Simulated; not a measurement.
**Geometry relaxation of Si2H8O2 (part 1 of 5)**

- system: Si2H8O2
- method: RKS PBE0-D4/def2-TZVP

The geometry is a transition state displaced along its imaginary mode. The reaction was set up to form Si1–O7 and H2–H6 and to break Si1–H2 and H6–O7 (atoms counted from 1 in the order of the input); sticks are drawn by distance alone. Figures and captions count atoms from 1; the log counts them from 0 in places.

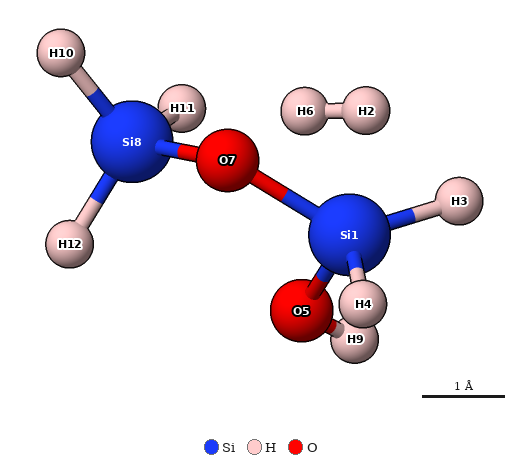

**Figure 1.** The input geometry (ball-and-stick view, seen at a tilt; atoms are numbered from 1 in the order of the input). Bond lengths as drawn: H–H 0.78 Å, H–O 0.95 Å, H–Si 1.48 to 1.51 Å and O–Si 1.65 to 1.76 Å.

Summary:

| quantity | value |
| --- | --- |
| outcome | converged |
| total energy | −19973.7422 eV |
| mean-field energy | −19973.5540 eV |
| dispersion energy | −0.1882 eV |
| SCF solution under orbital rotations | stable |
| largest force (length of the vector) at the end | 0.006 eV/Å |
| dipole moment | 1.00 D |
| hardware | 4 threads of Arm Neoverse V1, 23 GiB of memory available, shared host |
| wall time | 4 min (CPU time 15 min) |
| peak memory | 0.46 GiB |

Input:
```yaml
crystal:
  periodic: [false, false, false]
  atoms:
    - {symbol: Si, position_ang: [-0.388555, -0.291811, 1.146313]}
    - {symbol: H, position_ang: [1.366008, 0.037325, 1.753378]}
    - {symbol: H, position_ang: [-0.144514, -1.652015, 1.725340]}
    - {symbol: H, position_ang: [-0.886448, 0.642001, 2.217162]}
    - {symbol: O, position_ang: [-1.600067, -0.573778, 0.069124]}
    - {symbol: H, position_ang: [1.314791, 0.401822, 1.068557]}
    - {symbol: O, position_ang: [0.542193, 0.619860, -0.030966]}
    - {symbol: Si, position_ang: [0.473813, 0.543956, -1.692060]}
    - {symbol: H, position_ang: [-2.104282, -1.360684, 0.218342]}
    - {symbol: H, position_ang: [1.669390, 1.272645, -2.187410]}
    - {symbol: H, position_ang: [0.521810, -0.860402, -2.154533]}
    - {symbol: H, position_ang: [-0.764241, 1.221080, -2.133146]}
basis:
  gaussian: {orbitals: def2-TZVP}
hamiltonian: {xc: pbe0, dispersion: d4}
relax: {f_tol: 0.005, max_steps: 200}
```

Run as:
```bash
dft run in.yaml --threads 4 --pin off --events-out ev --progress --plain --max-ram 9574MiB
```

The program's output:
```
Functional definition: PBE0
  name "PBE0"
  cite "Adamo & Barone, J. Chem. Phys. 110, 6158 (1999) doi:10.1063/1.478522"
  cite "Perdew, Burke & Ernzerhof, Phys. Rev. Lett. 77, 3865 (1996) doi:10.1103/PhysRevLett.77.3865"
  parent pbe
  parameter a = 0.25
  parameter kappa = 0.804
  parameter beta = 0.06672455060314922
  exchange = (1 - a)*pbe_x(kappa = kappa, mu = beta*pi^2/3) + a*exact_x
  correlation = pbe_c(beta = beta)
1190 factors; their error is unknown
mean field evaluation 1: about -19963.9700 eV, gradient 7.0e1 eV
mean field evaluation 2: about -19947.1958 eV, gradient 1.2e2 eV
mean field evaluation 4: about -19971.5372 eV, gradient 6.3e0 eV
mean field evaluation 8: about -19971.5977 eV, gradient 3.1e-2 eV
mean field evaluation 16: about -19971.6714 eV, gradient 4.7e-5 eV
mean field -19971.67138627 eV, -733.9453861604 hartree, gradient 4.7e-5 eV, S^2 0.000000; 0 other end points of the search recorded, 0 dependent functions left out
the calculation of the forces begins
reference -19971.67142219 eV, -733.9453874803 hartree; 26, 26 occupied and 158, 158 virtual orbitals, 1190 factors
relax step   1: F+E_penalty+E_count = -19971.88306378 eV  Δ(F+E_penalty+E_count) = +0.000e0 eV  max|allowed force component| = 1.989e0 eV/Å  Δτ_max = 0.0000 Å  (26 SCF iters, accepted)
these checks for a lower state are left out or cut short: starts, cluster_reference, orbital_swaps, neighbouring_geometries, increment
1190 factors; their error is unknown
mean field -19972.22637039 eV, -733.9657814506 hartree, gradient 1.1e-5 eV, S^2 0.000000; 0 other end points of the search recorded, 0 dependent functions left out
the calculation of the forces begins
reference -19972.22640672 eV, -733.9657827858 hartree; 26, 26 occupied and 158, 158 virtual orbitals, 1190 factors
relax step   2: F+E_penalty+E_count = -19972.43787247 eV  Δ(F+E_penalty+E_count) = -5.548e-1 eV  max|allowed force component| = 2.166e0 eV/Å  Δτ_max = 0.1955 Å  (30 SCF iters, accepted)
[... from here on the SCF iterations and repeated set-up lines of each step are left out, up to the last step ...]
relax step   3: F+E_penalty+E_count = -19973.00091435 eV  Δ(F+E_penalty+E_count) = -5.630e-1 eV  max|allowed force component| = 2.191e0 eV/Å  Δτ_max = 0.1972 Å  (29 SCF iters, accepted)
relax step   4: F+E_penalty+E_count = -19973.36587959 eV  Δ(F+E_penalty+E_count) = -3.650e-1 eV  max|allowed force component| = 8.333e-1 eV/Å  Δτ_max = 0.1947 Å  (29 SCF iters, accepted)
relax step   5: F+E_penalty+E_count = -19973.41273940 eV  Δ(F+E_penalty+E_count) = -4.686e-2 eV  max|allowed force component| = 2.000e0 eV/Å  Δτ_max = 0.1947 Å  (29 SCF iters, accepted)
relax step   6: F+E_penalty+E_count = -19973.61602434 eV  Δ(F+E_penalty+E_count) = -2.033e-1 eV  max|allowed force component| = 2.038e-1 eV/Å  Δτ_max = 0.1947 Å  (29 SCF iters, accepted)
relax step   7: F+E_penalty+E_count = -19973.65699090 eV  Δ(F+E_penalty+E_count) = -4.097e-2 eV  max|allowed force component| = 1.569e-1 eV/Å  Δτ_max = 0.1993 Å  (29 SCF iters, accepted)
relax step   8: F+E_penalty+E_count = -19973.68143787 eV  Δ(F+E_penalty+E_count) = -2.445e-2 eV  max|allowed force component| = 1.066e-1 eV/Å  Δτ_max = 0.2000 Å  (29 SCF iters, accepted)
relax step   9: F+E_penalty+E_count = -19973.69336015 eV  Δ(F+E_penalty+E_count) = -1.192e-2 eV  max|allowed force component| = 1.914e-1 eV/Å  Δτ_max = 0.2000 Å  (36 SCF iters, accepted)
relax step  10: F+E_penalty+E_count = -19973.69235036 eV  Δ(F+E_penalty+E_count) = +1.010e-3 eV  max|allowed force component| = 3.657e-1 eV/Å  Δτ_max = 0.0519 Å  (29 SCF iters, rejected (line search))
relax step  11: F+E_penalty+E_count = -19973.69804732 eV  Δ(F+E_penalty+E_count) = -4.687e-3 eV  max|allowed force component| = 7.983e-2 eV/Å  Δτ_max = 0.0257 Å  (30 SCF iters, accepted)
relax step  12: F+E_penalty+E_count = -19973.70359558 eV  Δ(F+E_penalty+E_count) = -5.548e-3 eV  max|allowed force component| = 1.203e-1 eV/Å  Δτ_max = 0.1000 Å  (29 SCF iters, accepted)
relax step  13: F+E_penalty+E_count = -19973.66815186 eV  Δ(F+E_penalty+E_count) = +3.544e-2 eV  max|allowed force component| = 1.830e0 eV/Å  Δτ_max = 0.1482 Å  (30 SCF iters, rejected (line search))
relax step  14: F+E_penalty+E_count = -19973.70728973 eV  Δ(F+E_penalty+E_count) = -3.694e-3 eV  max|allowed force component| = 1.873e-1 eV/Å  Δτ_max = 0.0741 Å  (29 SCF iters, accepted)
relax step  15: F+E_penalty+E_count = -19973.71153773 eV  Δ(F+E_penalty+E_count) = -4.248e-3 eV  max|allowed force component| = 1.011e-1 eV/Å  Δτ_max = 0.0750 Å  (29 SCF iters, accepted)
relax step  16: F+E_penalty+E_count = -19973.71524083 eV  Δ(F+E_penalty+E_count) = -3.703e-3 eV  max|allowed force component| = 3.878e-2 eV/Å  Δτ_max = 0.1000 Å  (30 SCF iters, accepted)
relax step  17: F+E_penalty+E_count = -19973.68606273 eV  Δ(F+E_penalty+E_count) = +2.918e-2 eV  max|allowed force component| = 1.261e0 eV/Å  Δτ_max = 0.0290 Å  (31 SCF iters, rejected (line search))
relax step  18: F+E_penalty+E_count = -19973.71559876 eV  Δ(F+E_penalty+E_count) = -3.579e-4 eV  max|allowed force component| = 1.906e-2 eV/Å  Δτ_max = 0.0145 Å  (30 SCF iters, accepted)
relax step  19: F+E_penalty+E_count = -19973.71493018 eV  Δ(F+E_penalty+E_count) = +6.686e-4 eV  max|allowed force component| = 3.488e-1 eV/Å  Δτ_max = 0.0826 Å  (30 SCF iters, rejected (line search))
relax step  20: F+E_penalty+E_count = -19973.71615739 eV  Δ(F+E_penalty+E_count) = -5.586e-4 eV  max|allowed force component| = 8.801e-2 eV/Å  Δτ_max = 0.0403 Å  (29 SCF iters, accepted)
relax step  21: F+E_penalty+E_count = -19973.71684391 eV  Δ(F+E_penalty+E_count) = -6.865e-4 eV  max|allowed force component| = 5.587e-2 eV/Å  Δτ_max = 0.0409 Å  (31 SCF iters, accepted)
relax step  22: F+E_penalty+E_count = -19973.71747106 eV  Δ(F+E_penalty+E_count) = -6.271e-4 eV  max|allowed force component| = 1.214e-1 eV/Å  Δτ_max = 0.0617 Å  (30 SCF iters, accepted)
relax step  23: F+E_penalty+E_count = -19973.71795956 eV  Δ(F+E_penalty+E_count) = -4.885e-4 eV  max|allowed force component| = 1.626e-1 eV/Å  Δτ_max = 0.0507 Å  (30 SCF iters, accepted)
relax step  24: F+E_penalty+E_count = -19973.71860972 eV  Δ(F+E_penalty+E_count) = -6.502e-4 eV  max|allowed force component| = 1.687e-1 eV/Å  Δτ_max = 0.0408 Å  (30 SCF iters, accepted)
relax step  25: F+E_penalty+E_count = -19973.71950231 eV  Δ(F+E_penalty+E_count) = -8.926e-4 eV  max|allowed force component| = 1.619e-1 eV/Å  Δτ_max = 0.0471 Å  (31 SCF iters, accepted)
relax step  26: F+E_penalty+E_count = -19973.72057769 eV  Δ(F+E_penalty+E_count) = -1.075e-3 eV  max|allowed force component| = 1.676e-1 eV/Å  Δτ_max = 0.0672 Å  (29 SCF iters, accepted)
relax step  27: F+E_penalty+E_count = -19973.72153314 eV  Δ(F+E_penalty+E_count) = -9.554e-4 eV  max|allowed force component| = 1.693e-1 eV/Å  Δτ_max = 0.0712 Å  (30 SCF iters, accepted)
relax step  28: F+E_penalty+E_count = -19973.72252588 eV  Δ(F+E_penalty+E_count) = -9.927e-4 eV  max|allowed force component| = 1.355e-1 eV/Å  Δτ_max = 0.0484 Å  (30 SCF iters, accepted)
relax step  29: F+E_penalty+E_count = -19973.72400206 eV  Δ(F+E_penalty+E_count) = -1.476e-3 eV  max|allowed force component| = 1.176e-1 eV/Å  Δτ_max = 0.0937 Å  (30 SCF iters, accepted)
relax step  30: F+E_penalty+E_count = -19973.72496345 eV  Δ(F+E_penalty+E_count) = -9.614e-4 eV  max|allowed force component| = 1.243e-1 eV/Å  Δτ_max = 0.0688 Å  (29 SCF iters, accepted)
relax step  31: F+E_penalty+E_count = -19973.72615863 eV  Δ(F+E_penalty+E_count) = -1.195e-3 eV  max|allowed force component| = 1.114e-1 eV/Å  Δτ_max = 0.0482 Å  (31 SCF iters, accepted)
relax step  32: F+E_penalty+E_count = -19973.72789854 eV  Δ(F+E_penalty+E_count) = -1.740e-3 eV  max|allowed force component| = 7.977e-2 eV/Å  Δτ_max = 0.0726 Å  (30 SCF iters, accepted)
relax step  33: F+E_penalty+E_count = -19973.72963541 eV  Δ(F+E_penalty+E_count) = -1.737e-3 eV  max|allowed force component| = 9.942e-2 eV/Å  Δτ_max = 0.1207 Å  (29 SCF iters, accepted)
relax step  34: F+E_penalty+E_count = -19973.73049128 eV  Δ(F+E_penalty+E_count) = -8.559e-4 eV  max|allowed force component| = 8.523e-2 eV/Å  Δτ_max = 0.0524 Å  (29 SCF iters, accepted)
relax step  35: F+E_penalty+E_count = -19973.73182257 eV  Δ(F+E_penalty+E_count) = -1.331e-3 eV  max|allowed force component| = 6.541e-2 eV/Å  Δτ_max = 0.0278 Å  (31 SCF iters, accepted)
relax step  36: F+E_penalty+E_count = -19973.73346855 eV  Δ(F+E_penalty+E_count) = -1.646e-3 eV  max|allowed force component| = 6.282e-2 eV/Å  Δτ_max = 0.0566 Å  (29 SCF iters, accepted)
relax step  37: F+E_penalty+E_count = -19973.73479844 eV  Δ(F+E_penalty+E_count) = -1.330e-3 eV  max|allowed force component| = 9.671e-2 eV/Å  Δτ_max = 0.0954 Å  (30 SCF iters, accepted)
relax step  38: F+E_penalty+E_count = -19973.73541103 eV  Δ(F+E_penalty+E_count) = -6.126e-4 eV  max|allowed force component| = 6.773e-2 eV/Å  Δτ_max = 0.0401 Å  (30 SCF iters, accepted)
relax step  39: F+E_penalty+E_count = -19973.73606757 eV  Δ(F+E_penalty+E_count) = -6.565e-4 eV  max|allowed force component| = 6.647e-2 eV/Å  Δτ_max = 0.0261 Å  (31 SCF iters, accepted)
relax step  40: F+E_penalty+E_count = -19973.73685635 eV  Δ(F+E_penalty+E_count) = -7.888e-4 eV  max|allowed force component| = 3.172e-2 eV/Å  Δτ_max = 0.0549 Å  (29 SCF iters, accepted)
relax step  41: F+E_penalty+E_count = -19973.73721903 eV  Δ(F+E_penalty+E_count) = -3.627e-4 eV  max|allowed force component| = 5.275e-2 eV/Å  Δτ_max = 0.0508 Å  (30 SCF iters, accepted)
relax step  42: F+E_penalty+E_count = -19973.73748199 eV  Δ(F+E_penalty+E_count) = -2.630e-4 eV  max|allowed force component| = 3.635e-2 eV/Å  Δτ_max = 0.0156 Å  (30 SCF iters, accepted)
relax step  43: F+E_penalty+E_count = -19973.73774074 eV  Δ(F+E_penalty+E_count) = -2.587e-4 eV  max|allowed force component| = 2.564e-2 eV/Å  Δτ_max = 0.0233 Å  (31 SCF iters, accepted)
relax step  44: F+E_penalty+E_count = -19973.73810484 eV  Δ(F+E_penalty+E_count) = -3.641e-4 eV  max|allowed force component| = 3.079e-2 eV/Å  Δτ_max = 0.0550 Å  (30 SCF iters, accepted)
relax step  45: F+E_penalty+E_count = -19973.73832564 eV  Δ(F+E_penalty+E_count) = -2.208e-4 eV  max|allowed force component| = 3.198e-2 eV/Å  Δτ_max = 0.0533 Å  (29 SCF iters, accepted)
relax step  46: F+E_penalty+E_count = -19973.73849802 eV  Δ(F+E_penalty+E_count) = -1.724e-4 eV  max|allowed force component| = 3.035e-2 eV/Å  Δτ_max = 0.0257 Å  (30 SCF iters, accepted)
relax step  47: F+E_penalty+E_count = -19973.73874550 eV  Δ(F+E_penalty+E_count) = -2.475e-4 eV  max|allowed force component| = 3.228e-2 eV/Å  Δτ_max = 0.0372 Å  (30 SCF iters, accepted)
relax step  48: F+E_penalty+E_count = -19973.73893223 eV  Δ(F+E_penalty+E_count) = -1.867e-4 eV  max|allowed force component| = 3.154e-2 eV/Å  Δτ_max = 0.0443 Å  (31 SCF iters, accepted)
relax step  49: F+E_penalty+E_count = -19973.73905034 eV  Δ(F+E_penalty+E_count) = -1.181e-4 eV  max|allowed force component| = 3.922e-2 eV/Å  Δτ_max = 0.0481 Å  (31 SCF iters, accepted)
relax step  50: F+E_penalty+E_count = -19973.73916181 eV  Δ(F+E_penalty+E_count) = -1.115e-4 eV  max|allowed force component| = 3.977e-2 eV/Å  Δτ_max = 0.0274 Å  (30 SCF iters, accepted)
relax step  51: F+E_penalty+E_count = -19973.73927271 eV  Δ(F+E_penalty+E_count) = -1.109e-4 eV  max|allowed force component| = 2.842e-2 eV/Å  Δτ_max = 0.0271 Å  (30 SCF iters, accepted)
relax step  52: F+E_penalty+E_count = -19973.73943419 eV  Δ(F+E_penalty+E_count) = -1.615e-4 eV  max|allowed force component| = 3.433e-2 eV/Å  Δτ_max = 0.0583 Å  (30 SCF iters, accepted)
relax step  53: F+E_penalty+E_count = -19973.73953810 eV  Δ(F+E_penalty+E_count) = -1.039e-4 eV  max|allowed force component| = 4.559e-2 eV/Å  Δτ_max = 0.0424 Å  (31 SCF iters, accepted)
relax step  54: F+E_penalty+E_count = -19973.73966333 eV  Δ(F+E_penalty+E_count) = -1.252e-4 eV  max|allowed force component| = 4.301e-2 eV/Å  Δτ_max = 0.0257 Å  (31 SCF iters, accepted)
relax step  55: F+E_penalty+E_count = -19973.73988586 eV  Δ(F+E_penalty+E_count) = -2.225e-4 eV  max|allowed force component| = 6.121e-2 eV/Å  Δτ_max = 0.0632 Å  (30 SCF iters, accepted)
relax step  56: F+E_penalty+E_count = -19973.74001470 eV  Δ(F+E_penalty+E_count) = -1.288e-4 eV  max|allowed force component| = 6.513e-2 eV/Å  Δτ_max = 0.0362 Å  (30 SCF iters, accepted)
relax step  57: F+E_penalty+E_count = -19973.74019290 eV  Δ(F+E_penalty+E_count) = -1.782e-4 eV  max|allowed force component| = 6.368e-2 eV/Å  Δτ_max = 0.0388 Å  (30 SCF iters, accepted)
relax step  58: F+E_penalty+E_count = -19973.74035904 eV  Δ(F+E_penalty+E_count) = -1.661e-4 eV  max|allowed force component| = 5.304e-2 eV/Å  Δτ_max = 0.0434 Å  (31 SCF iters, accepted)
relax step  59: F+E_penalty+E_count = -19973.74050100 eV  Δ(F+E_penalty+E_count) = -1.420e-4 eV  max|allowed force component| = 4.817e-2 eV/Å  Δτ_max = 0.0538 Å  (30 SCF iters, accepted)
relax step  60: F+E_penalty+E_count = -19973.74062106 eV  Δ(F+E_penalty+E_count) = -1.201e-4 eV  max|allowed force component| = 5.101e-2 eV/Å  Δτ_max = 0.0468 Å  (30 SCF iters, accepted)
relax step  61: F+E_penalty+E_count = -19973.74076011 eV  Δ(F+E_penalty+E_count) = -1.391e-4 eV  max|allowed force component| = 4.932e-2 eV/Å  Δτ_max = 0.0291 Å  (30 SCF iters, accepted)
relax step  62: F+E_penalty+E_count = -19973.74097220 eV  Δ(F+E_penalty+E_count) = -2.121e-4 eV  max|allowed force component| = 3.836e-2 eV/Å  Δτ_max = 0.0566 Å  (30 SCF iters, accepted)
relax step  63: F+E_penalty+E_count = -19973.74109741 eV  Δ(F+E_penalty+E_count) = -1.252e-4 eV  max|allowed force component| = 4.390e-2 eV/Å  Δτ_max = 0.0907 Å  (30 SCF iters, accepted)
relax step  64: F+E_penalty+E_count = -19973.74119500 eV  Δ(F+E_penalty+E_count) = -9.759e-5 eV  max|allowed force component| = 3.189e-2 eV/Å  Δτ_max = 0.0096 Å  (23 SCF iters, accepted)
relax step  65: F+E_penalty+E_count = -19973.74128079 eV  Δ(F+E_penalty+E_count) = -8.579e-5 eV  max|allowed force component| = 1.738e-2 eV/Å  Δτ_max = 0.0134 Å  (31 SCF iters, accepted)
relax step  66: F+E_penalty+E_count = -19973.74141228 eV  Δ(F+E_penalty+E_count) = -1.315e-4 eV  max|allowed force component| = 1.008e-2 eV/Å  Δτ_max = 0.0558 Å  (31 SCF iters, accepted)
relax step  67: F+E_penalty+E_count = -19973.74137500 eV  Δ(F+E_penalty+E_count) = +3.728e-5 eV  max|allowed force component| = 6.795e-2 eV/Å  Δτ_max = 0.1171 Å  (30 SCF iters, rejected (line search))
relax step  68: F+E_penalty+E_count = -19973.74153348 eV  Δ(F+E_penalty+E_count) = -1.212e-4 eV  max|allowed force component| = 1.521e-2 eV/Å  Δτ_max = 0.0572 Å  (30 SCF iters, accepted)
relax step  69: F+E_penalty+E_count = -19973.74152427 eV  Δ(F+E_penalty+E_count) = +9.211e-6 eV  max|allowed force component| = 5.671e-2 eV/Å  Δτ_max = 0.0975 Å  (29 SCF iters, rejected (line search))
relax step  70: F+E_penalty+E_count = -19973.74163716 eV  Δ(F+E_penalty+E_count) = -1.037e-4 eV  max|allowed force component| = 1.553e-2 eV/Å  Δτ_max = 0.0470 Å  (30 SCF iters, accepted)
relax step  71: F+E_penalty+E_count = -19973.74171799 eV  Δ(F+E_penalty+E_count) = -8.083e-5 eV  max|allowed force component| = 1.961e-2 eV/Å  Δτ_max = 0.0480 Å  (31 SCF iters, accepted)
relax step  72: F+E_penalty+E_count = -19973.74173801 eV  Δ(F+E_penalty+E_count) = -2.002e-5 eV  max|allowed force component| = 3.046e-2 eV/Å  Δτ_max = 0.0473 Å  (30 SCF iters, accepted)
relax step  73: F+E_penalty+E_count = -19973.74177859 eV  Δ(F+E_penalty+E_count) = -4.058e-5 eV  max|allowed force component| = 2.522e-2 eV/Å  Δτ_max = 0.0018 Å  (20 SCF iters, accepted)
relax step  74: F+E_penalty+E_count = -19973.74184322 eV  Δ(F+E_penalty+E_count) = -6.463e-5 eV  max|allowed force component| = 4.498e-3 eV/Å  Δτ_max = 0.0092 Å  (31 SCF iters, accepted)
relax step  75: F+E_penalty+E_count = -19973.74188986 eV  Δ(F+E_penalty+E_count) = -4.664e-5 eV  max|allowed force component| = 7.000e-3 eV/Å  Δτ_max = 0.0306 Å  (30 SCF iters, accepted)
relax step  76: F+E_penalty+E_count = -19973.74180631 eV  Δ(F+E_penalty+E_count) = +8.354e-5 eV  max|allowed force component| = 5.843e-2 eV/Å  Δτ_max = 0.1033 Å  (29 SCF iters, rejected (line search))
relax step  77: F+E_penalty+E_count = -19973.74194584 eV  Δ(F+E_penalty+E_count) = -5.598e-5 eV  max|allowed force component| = 1.386e-2 eV/Å  Δτ_max = 0.0502 Å  (31 SCF iters, accepted)
relax step  78: F+E_penalty+E_count = -19973.74196406 eV  Δ(F+E_penalty+E_count) = -1.822e-5 eV  max|allowed force component| = 1.791e-2 eV/Å  Δτ_max = 0.0266 Å  (30 SCF iters, accepted)
relax step  79: F+E_penalty+E_count = -19973.74198483 eV  Δ(F+E_penalty+E_count) = -2.077e-5 eV  max|allowed force component| = 1.332e-2 eV/Å  Δτ_max = 0.0185 Å  (31 SCF iters, accepted)
relax step  80: F+E_penalty+E_count = -19973.74200902 eV  Δ(F+E_penalty+E_count) = -2.419e-5 eV  max|allowed force component| = 8.145e-3 eV/Å  Δτ_max = 0.0462 Å  (30 SCF iters, accepted)
relax step  81: F+E_penalty+E_count = -19973.74202821 eV  Δ(F+E_penalty+E_count) = -1.920e-5 eV  max|allowed force component| = 7.602e-3 eV/Å  Δτ_max = 0.0261 Å  (30 SCF iters, accepted)
relax step  82: F+E_penalty+E_count = -19973.74204319 eV  Δ(F+E_penalty+E_count) = -1.498e-5 eV  max|allowed force component| = 9.339e-3 eV/Å  Δτ_max = 0.0173 Å  (31 SCF iters, accepted)
relax step  83: F+E_penalty+E_count = -19973.74206279 eV  Δ(F+E_penalty+E_count) = -1.960e-5 eV  max|allowed force component| = 1.148e-2 eV/Å  Δτ_max = 0.0301 Å  (30 SCF iters, accepted)
relax step  84: F+E_penalty+E_count = -19973.74207693 eV  Δ(F+E_penalty+E_count) = -1.414e-5 eV  max|allowed force component| = 1.343e-2 eV/Å  Δτ_max = 0.0261 Å  (30 SCF iters, accepted)
relax step  85: F+E_penalty+E_count = -19973.74208805 eV  Δ(F+E_penalty+E_count) = -1.112e-5 eV  max|allowed force component| = 1.455e-2 eV/Å  Δτ_max = 0.0174 Å  (32 SCF iters, accepted)
relax step  86: F+E_penalty+E_count = -19973.74210202 eV  Δ(F+E_penalty+E_count) = -1.397e-5 eV  max|allowed force component| = 1.483e-2 eV/Å  Δτ_max = 0.0262 Å  (31 SCF iters, accepted)
relax step  87: F+E_penalty+E_count = -19973.74211073 eV  Δ(F+E_penalty+E_count) = -8.709e-6 eV  max|allowed force component| = 1.272e-2 eV/Å  Δτ_max = 0.0144 Å  (31 SCF iters, accepted)
relax step  88: F+E_penalty+E_count = -19973.74211939 eV  Δ(F+E_penalty+E_count) = -8.662e-6 eV  max|allowed force component| = 8.138e-3 eV/Å  Δτ_max = 0.0141 Å  (31 SCF iters, accepted)
relax step  89: F+E_penalty+E_count = -19973.74212581 eV  Δ(F+E_penalty+E_count) = -6.416e-6 eV  max|allowed force component| = 3.301e-3 eV/Å  Δτ_max = 0.0149 Å  (31 SCF iters, accepted)
relax step  90: F+E_penalty+E_count = -19973.74212931 eV  Δ(F+E_penalty+E_count) = -3.504e-6 eV  max|allowed force component| = 3.098e-3 eV/Å  Δτ_max = 0.0159 Å  (31 SCF iters, accepted)
relax step  91: F+E_penalty+E_count = -19973.74213271 eV  Δ(F+E_penalty+E_count) = -3.402e-6 eV  max|allowed force component| = 5.011e-3 eV/Å  Δτ_max = 0.0235 Å  (31 SCF iters, accepted)
these checks for a lower state are left out or cut short: starts, cluster_reference, orbital_swaps, neighbouring_geometries, increment
1190 factors; their error is unknown
mean field -19973.55398352 eV, -734.0145703331 hartree, gradient 8.6e-6 eV, S^2 0.000000; 0 other end points of the search recorded, 0 dependent functions left out
the calculation of the forces begins
reference -19973.55402215 eV, -734.0145717530 hartree; 26, 26 occupied and 158, 158 virtual orbitals, 1190 factors
relax step  92: F+E_penalty+E_count = -19973.74213559 eV  Δ(F+E_penalty+E_count) = -2.874e-6 eV  max|allowed force component| = 4.118e-3 eV/Å  Δτ_max = 0.0233 Å  (31 SCF iters, accepted)
```
